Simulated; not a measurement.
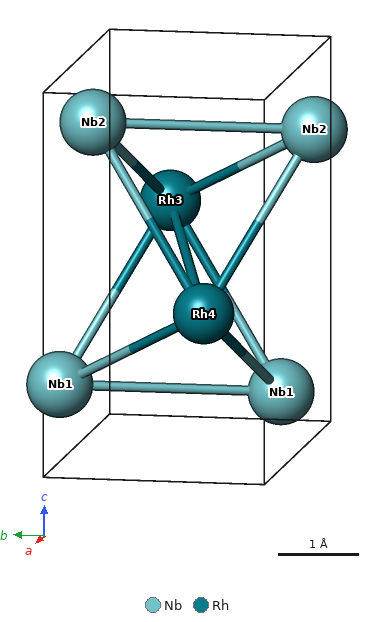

Fig. 1: The structure as given in the input (ball-and-stick view of the cell of the calculation, seen at an oblique angle; atoms are numbered from 1 in the order of the input). Near neighbours in the crystal (not all of them lie inside the picture): Nb has 4 Nb at 2.83 to 3.02 Å and 8 Rh at 2.75 to 2.89 Å; Rh has 8 Nb at 2.75 to 2.89 Å and 4 Rh at 2.83 to 2.95 Å.

# Run report: NbRh, single-point calculation

System: NbRh (4 atoms in the cell).
Method: DFT, PBEsol, plane waves, PAW, no spin polarisation.

The structure derives from a Materials Project entry. Figures and captions count atoms from 1; the log counts them from 0 in places.

## Input file
```yaml
crystal:
  lattice:
    - [4.57884757, 0.0, 0.0]
    - [0.0, 2.83114241, 0.0]
    - [0.0, 0.0, 4.9173487]
  atoms:
    - { symbol: Nb, position: [0.75, 0.0, 0.20036745] }
    - { symbol: Nb, position: [0.25, 0.0, 0.79963255] }
    - { symbol: Rh, position: [0.75, 0.5, 0.68847997] }
    - { symbol: Rh, position: [0.25, 0.5, 0.31152003] }
kpoints:
  mp_grid: { grid: [7, 12, 7] }
  band_path:
    path:
      - [0.0, 0.0, 0.0]
      - [0.5, 0.0, 0.0]
      - [0.5, 0.5, 0.0]
      - [0.0, 0.5, 0.0]
      - [0.0, 0.0, 0.0]
      - [0.0, 0.0, 0.5]
      - [0.5, 0.0, 0.5]
      - [0.5, 0.5, 0.5]
      - [0.0, 0.5, 0.5]
    npoints: 14
scf:
  occupations: { method: fermi_dirac, width: 0.03 }
hamiltonian:
  xc: pbesol
  pseudopotentials: { kind: paw }
output:
  forces: true
  stress: true
  eigenvalues: true
  efg: { contact_densities: true }
  populations: true
  write_density: true
  write_potential: true
  elf: true
  volumetric_format: npy
```

Hardware: 1 thread of an Arm (aarch64) CPU, shared host.

Launch command:
```bash
dft run input.yaml --threads 1 --pin off --max-ram 4096MiB --backend cpu --events-out ev --progress --plain --runs-dir out
```

## The program's output
```
Nb, Rh: output.efg is read without spin–orbit coupling, which moves field gradients at and beside such atoms by some per cent and up to a factor of two; PAW files take it under magnetization.noncollinear and magnetization.spin_orbit
Engine: dft, aarch64-unknown-linux-gnu
Pseudopotentials: kind: paw
Pseudopotential: Nb, paw, valence charge 13, recommended cutoff 420 eV (normal), Nb.paw
Pseudopotential: Rh, paw, valence charge 17, recommended cutoff 420 eV (normal), Rh.paw
Functional definition: PBEsol
  exchange = pbesol_x
  correlation = pbesol_c
Crystal: 4 atoms, lattice volume = 63.745 Å³
Basis set: ecut = 420 eV, 1231 PW (Γ), exchange–correlation on 64×40×72 points (8 copies of the dense FFT grid, shifted against one another)
Bands: 36, of which v1, the nominal top of the filled ones, is band 30 counted from 1 (29 counted from 0)
Symmetry: 8 space group operations
Space group: Pmma (ITA 51), of the structure as read, at distance tolerance 4.0e-5 Å
k-points: 112 of 588
Non-local potential: Nb, projectors of the file, l = 0: 3, l = 1: 2, l = 2: 2, l = 3: 1
Non-local potential: Rh, projectors of the file, l = 0: 3, l = 1: 2, l = 2: 2, l = 3: 1
PAW form: soft (Blöchl's): semilocal exchange-correlation on the pseudo side does not see the compensation charge
PAW frozen core: Nb, regenerated for the run's functional, and the local potential with it (the file was generated under x = pbe(κ = 0.804, μ = 0.2195149727645171), c = pbe(β = 0.06672455060314922))
PAW frozen core: Rh, regenerated for the run's functional, and the local potential with it (the file was generated under x = pbe(κ = 0.804, μ = 0.2195149727645171), c = pbe(β = 0.06672455060314922))
PAW one-centre angular grid: Nb, 590 points (default); XC on 64 Gauss nodes
PAW one-centre angular grid: Rh, 590 points (default); XC on 64 Gauss nodes
Initial density: superposition of atomic densities (neutral atoms: chi_scale 0, normalization atom), corrected by the library's trained network
Initial wavefunctions: pseudopotential atomic-orbital guess
Functional: x = pbesol(κ = 0.804, μ = 0.12345679012345678), c = pbesol(β = 0.046)
SCF iter   1: F=—  HF=-21669.958272 eV  |F-HF|=—  |Δ(HF+E_count)|=         —  Δρ=6.35e-3  dr2=2.02e-2  ethr=1.77e-3  ⟨swp⟩=5.7  Hψ=13255  notcnv=0
preconditioner: auto → Kerker (q_TF=auto, 2.701 Å⁻¹)  [metal: Δε(μ)=0.005 eV  Ē_g=4.505 eV  σ=0.030 eV  W_gap=0.04  n_scr=20 (ndim 8)  ℏωp=24.6 eV  f_vac=0.000  D(μ)=4.42/eV (n_scr^D=46)]
SCF iter   2: F=—  HF=-21669.957400 eV  |F-HF|=—  |Δ(HF+E_count)|=   8.71e-4  Δρ=3.46e-3  dr2=6.95e-3  ethr=3.36e-5  ⟨swp⟩=2.0  Hψ=6711  notcnv=0  defer=33
SCF iter   3: F=—  HF=-21669.956026 eV  |F-HF|=—  |Δ(HF+E_count)|=   1.37e-3  Δρ=4.28e-4  dr2=1.40e-4  ethr=1.16e-5  ⟨swp⟩=2.0  Hψ=5486  notcnv=0  defer=33
SCF iter   4: F=—  HF=-21669.956009 eV  |F-HF|=—  |Δ(HF+E_count)|=   1.73e-5  Δρ=9.79e-5  dr2=6.82e-6  ethr=2.33e-7  ⟨swp⟩=2.1  Hψ=5575  notcnv=0  defer=33
SCF iter   5: F=—  HF=-21669.956027 eV  |F-HF|=—  |Δ(HF+E_count)|=   1.83e-5  Δρ=3.10e-5  dr2=7.80e-7  ethr=1.14e-8  ⟨swp⟩=2.1  Hψ=5467  notcnv=0  defer=33
SCF iter   6: F=-21669.956027 eV  HF=-21669.956027 eV  |F-HF|=2.26e-8  |Δ(HF+E_count)|=   1.37e-7  Δρ=7.33e-6  dr2=3.64e-8  ethr=1.67e-10  ⟨swp⟩=9.8  Hψ=25581  notcnv=0
SCF 1 converged in 6 iterations: F = -21669.956027 eV  dr2 = 3.64e-8
  greatest PAW one-centre occupation: 1.000 electrons in one spin orbital (limit 2), on the Rh atom at site 3 (counted from 0), in its partial waves of l = 0
NSCF: frozen V_eff on 113 k-points
SCF converged after 6 iterations
Free energy (F): -21669.956027 eV
Harris-Foulkes:  -21669.956027 eV  (|F-HF|=2.26e-8)
Internal energy: -21669.942418 eV  (E = F + TS)
E sigma→0 (E₀):  -21669.949223 eV
Entropy (-TS):   -0.013609 eV (-3.402 meV/atom)
Fermi energy:    19.773989 eV
--- Per-component energies (eV) ---
  E_band       = -351.969689
  E_kinetic    = 1934.888621
  E_local      = -4891.394774  (includes V_loc(G=0)·N_el)
  E_nonlocal   = 953.519190
  E_hartree    = 1696.386422
  E_xc         = -790.444358
  E_vxc        = -981.252735  (∫ρ·V_xc dr)
  E_paw        = -13082.591391  (= ΣΔE_a)
  E_vpaw       = -760.512716  (= ΣTr[D̂ρ^β])
  E_aug_tail   = 0.001672  (compensation charges beyond the density's cutoff)
  E_ewald      = -7491.237618
  E_core_change = 0.929817  (= ΣΔE_core)
  E_smearing   = -0.013609  (= −TS)
  E_closure    = 0.000000  (closes the sum)
  Σ components = -21669.956027   (vs F -21669.956027, Δ=0.00e0)
--- Forces (eV/Å), atoms counted from 1 ---
  atom   1  Nb     0.00000000     0.00000000    -0.08757398
  atom   2  Nb     0.00000000     0.00000000     0.08757398
  atom   3  Rh     0.00000000     0.00000000     0.01916479
  atom   4  Rh     0.00000000     0.00000000    -0.01916479
  max |Σ_I F_I| component: 0.00e0 eV/Å
--- Stress (GPa, compression-positive) ---
       -7.720638       0.000000       0.000000
        0.000000      -6.720923       0.000000
        0.000000       0.000000      -7.400455
  P = ⅓ Tr σ = -7.2807 GPa (-72.807 kbar)
--- PAW observables at the nuclei: V_zz in 10²¹ V/m², potentials from the cell's mean, atoms counted from 1 ---
  atom   1  Nb V_zz =    +1.014065   η = 0.9011   by run symmetry: allowed
            electrostatic potential = -6146.284389 V   contact ρ = 540049.675572 e/Å³
  atom   2  Nb V_zz =    +1.014065   η = 0.9011   by run symmetry: allowed
            electrostatic potential = -6146.284389 V   contact ρ = 540049.675572 e/Å³
  atom   3  Rh V_zz =    -2.616514   η = 0.6705   by run symmetry: allowed
            electrostatic potential = -7027.281749 V   contact ρ = 788694.572285 e/Å³
  atom   4  Rh V_zz =    -2.616514   η = 0.6705   by run symmetry: allowed
            electrostatic potential = -7027.281749 V   contact ρ = 788694.572285 e/Å³
--- Band table (eV; the first three rows and the last of 112) ---
  k-point 0: bands = ["-58.6502", "-58.6382", "-35.1234", "-35.0638", "-26.6426", "-26.5882", "-26.5491", "-26.5284", "-26.4425", "-26.4283", "-11.3764", "-11.3450", "-11.0980", "-11.0550", "-10.6307", "-10.5832", "12.6823", "14.6061", "14.7210", "14.8040", "15.0540", "17.2487", "17.3370", "17.6202", "18.1527", "18.2686", "18.3383", "18.4863", "19.1649", "19.5491", "19.6134", "20.4194", "21.0211", "22.3593", "23.2700", "23.3892"]
  k-point 1: bands = ["-58.6502", "-58.6382", "-35.1234", "-35.0644", "-26.6421", "-26.5865", "-26.5497", "-26.5278", "-26.4424", "-26.4284", "-11.3736", "-11.3430", "-11.1088", "-11.0582", "-10.6310", "-10.5836", "12.8583", "14.7010", "14.7939", "14.9320", "15.0770", "17.2046", "17.3711", "17.7205", "18.0842", "18.2279", "18.2918", "18.4020", "19.0987", "19.3222", "19.4743", "20.2976", "20.6097", "23.0483", "23.1445", "23.2183"]
  k-point 2: bands = ["-58.6500", "-58.6383", "-35.1233", "-35.0658", "-26.6407", "-26.5826", "-26.5510", "-26.5266", "-26.4420", "-26.4287", "-11.3672", "-11.3370", "-11.1343", "-11.0658", "-10.6316", "-10.5845", "13.3488", "14.8176", "15.0117", "15.1598", "15.3007", "17.0145", "17.4628", "17.6941", "17.9691", "17.9830", "18.1216", "18.5454", "18.6660", "19.0289", "19.2936", "20.0194", "20.3751", "21.8829", "22.5306", "22.8833"]
  k-point 111: bands = ["-58.6258", "-58.6233", "-34.9823", "-34.9708", "-26.6740", "-26.6702", "-26.6042", "-26.5942", "-26.5046", "-26.5030", "-11.5956", "-11.5810", "-11.2720", "-11.2623", "-10.9600", "-10.9455", "14.5521", "14.6496", "14.8199", "14.8625", "15.8733", "15.8832", "16.1112", "16.2381", "18.3722", "18.7930", "20.3392", "20.4292", "20.6226", "20.9201", "21.1330", "21.5171", "21.6133", "21.9240", "22.9915", "23.2054"]
--- Löwdin populations: 4 sites ---
  site symbol       q [e]
     0     Nb     12.9412
     1     Nb     12.9412
     2     Rh     16.9006
     3     Rh     16.9006
  spilling = 0.005273 (of n_electrons = 60.000000)
```

## File populations.tsv
```
# site	symbol	l	j	q
# orbitals = lowdin
# n_electrons = 60.000000
# spilling = 0.005273
0	Nb	0_4S	-	1.918264
0	Nb	0_5S	-	0.796377
0	Nb	1_4P	-	5.982927
0	Nb	2_4D	-	4.243615
1	Nb	0_4S	-	1.918264
1	Nb	0_5S	-	0.796377
1	Nb	1_4P	-	5.982927
1	Nb	2_4D	-	4.243615
2	Rh	0_4S	-	1.982565
2	Rh	0_5S	-	0.734814
2	Rh	1_4P	-	5.988068
2	Rh	2_4D	-	8.195192
3	Rh	0_4S	-	1.982565
3	Rh	0_5S	-	0.734814
3	Rh	1_4P	-	5.988068
3	Rh	2_4D	-	8.195192
```

## File v_z.tsv
```
# z_ang	v_es[eV]	v_tot[eV]
# format = dft-planar-average/11
# xc	pbesol
# density_cutoff_ev	1680
# datasets	Nb=:simpson_from_first_knot:soft:shift=-741135	Rh=:simpson_from_first_knot:soft:shift=-741675
# lattice	4.578847570	0.000000000	0.000000000
# lattice	0.000000000	2.831142410	0.000000000
# lattice	0.000000000	0.000000000	4.917348700
# sites	4
# site	41	3.434135677	0.000000000	0.985276620
# site	41	1.144711892	0.000000000	3.932072080
# site	45	3.434135677	1.415571205	3.385496085
# site	45	1.144711892	1.415571205	1.531852615
0.000000	1.747537e1	7.104786e0
0.136593	1.691589e1	6.360106e0
0.273186	1.536340e1	4.331592e0
0.409779	1.308381e1	1.397894e0
0.546372	1.034915e1	-2.115869e0
0.682965	7.257024e0	-6.051094e0
0.819558	3.959053e0	-1.017011e1
0.956151	8.945710e-1	-1.394506e1
1.092744	-1.394789e0	-1.675961e1
1.229337	-2.491677e0	-1.812245e1
1.365930	-2.220919e0	-1.780049e1
1.502523	-6.355665e-1	-1.584325e1
1.639116	2.014521e0	-1.255684e1
1.775709	5.341953e0	-8.436253e0
1.912302	8.922365e0	-4.032377e0
2.048895	1.238906e1	1.655466e-1
2.185488	1.540599e1	3.772469e0
2.322081	1.757104e1	6.368384e0
2.458674	1.838770e1	7.353730e0
2.595267	1.757104e1	6.368384e0
2.731860	1.540599e1	3.772469e0
2.868453	1.238906e1	1.655466e-1
3.005046	8.922365e0	-4.032377e0
3.141639	5.341953e0	-8.436253e0
3.278232	2.014521e0	-1.255684e1
3.414825	-6.355665e-1	-1.584325e1
3.551419	-2.220919e0	-1.780049e1
3.688012	-2.491677e0	-1.812245e1
3.824605	-1.394789e0	-1.675961e1
3.961198	8.945710e-1	-1.394506e1
4.097791	3.959053e0	-1.017011e1
4.234384	7.257024e0	-6.051094e0
4.370977	1.034915e1	-2.115869e0
4.507570	1.308381e1	1.397894e0
4.644163	1.536340e1	4.331592e0
4.780756	1.691589e1	6.360106e0
```

## Key numbers

```json
{"quantity": "outcome", "value": "converged"}
{"quantity": "space group (tolerance 0.01 Å)", "value": "Pmma (51)"}
{"quantity": "electrons treated", "value": "60"}
{"quantity": "free energy", "value": "−21669.9560 eV"}
{"quantity": "Fermi energy", "value": "19.774 eV"}
{"quantity": "pressure", "value": "−7.28 GPa"}
{"quantity": "largest force (length of the vector)", "value": "0.088 eV/Å"}
{"quantity": "wall time", "value": "23 s"}
{"quantity": "peak memory", "value": "0.5 GiB"}
```

## Notes

Settings chosen away from the usual ones: magnetization = null. These settings are looser than, or depart from, a standard set-up, so the numbers are not reference values for this system. The program warns: the field gradients leave out spin–orbit coupling.
